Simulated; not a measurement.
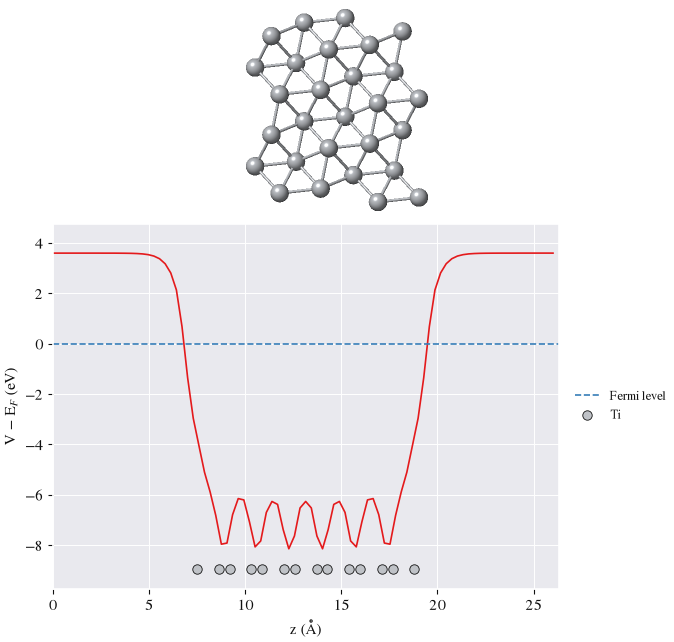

Plane-averaged electrostatic potential energy of an electron across the slab; circles at the bottom mark the heights of the atoms. The structure is drawn too.

The input:

```
crystal:
  lattice:
    - [2.9004352001, 0.0, 0.0]
    - [0.0, 6.805495304, 0.0]
    - [0.0, 0.0, 26.2966374321]
  atoms:
    - { symbol: Ti, position: [0.5, 0.5678666067, 0.2852075677] }
    - { symbol: Ti, position: [0.0, 0.2495046676, 0.3281660541] }
    - { symbol: Ti, position: [0.0, 0.8403236981, 0.3496452974] }
    - { symbol: Ti, position: [0.5, 0.521961759, 0.3926037838] }
    - { symbol: Ti, position: [0.5, 0.1127807895, 0.4140830271] }
    - { symbol: Ti, position: [0.0, 0.7944188505, 0.4570415135] }
    - { symbol: Ti, position: [0.0, 0.3852378809, 0.4785207568] }
    - { symbol: Ti, position: [0.5, 0.0668759419, 0.5214792432] }
    - { symbol: Ti, position: [0.5, 0.6576949724, 0.5429584865] }
    - { symbol: Ti, position: [0.0, 0.3393330333, 0.5859169729] }
    - { symbol: Ti, position: [0.0, 0.9301520638, 0.6073962162] }
    - { symbol: Ti, position: [0.5, 0.6117901247, 0.6503547026] }
    - { symbol: Ti, position: [0.5, 0.2026091552, 0.6718339459] }
    - { symbol: Ti, position: [0.0, 0.8842472162, 0.7147924323] }
basis:
  ecutwfc: 420
kpoints:
  mp_grid: { grid: [12, 5, 1] }
hamiltonian:
  xc: pbesol
scf:
  occupations: { method: gaussian, width: 0.1 }
  mixing: { preconditioner: none, beta: 0.7 }
  max_iter: 59
output:
  forces: true
  stress: true
  eigenvalues: true
efield:
  axis: 3
  dipole_correction: true
  ramp_width: 0.04
```

Launched with:
```bash
dft run input.yaml --threads 2 --pin off --max-ram 5120MiB --backend cpu --events-out ev --progress --plain --runs-dir out
```

### What is the work function?

The work function is 3.59 eV, the same on both faces. The two vacuum levels agree, so the slab has no net dipole along its normal.

### How thick are slab and vacuum?

The outermost atoms are 11.3 Å apart, which leaves 15.0 Å of vacuum in a cell 26.3 Å high.

The atoms aren't at rest in this cell (largest force 0.9 eV/Å), so the relaxed material can differ.

Timing: the PBEsol single point behind this (14 atoms in its input) needed 6.9 min of wall time on 2 threads of Intel Xeon Platinum 8559C (Emerald Rapids), with a peak memory of 2.6 GiB. The host was shared, and the program was a development build.
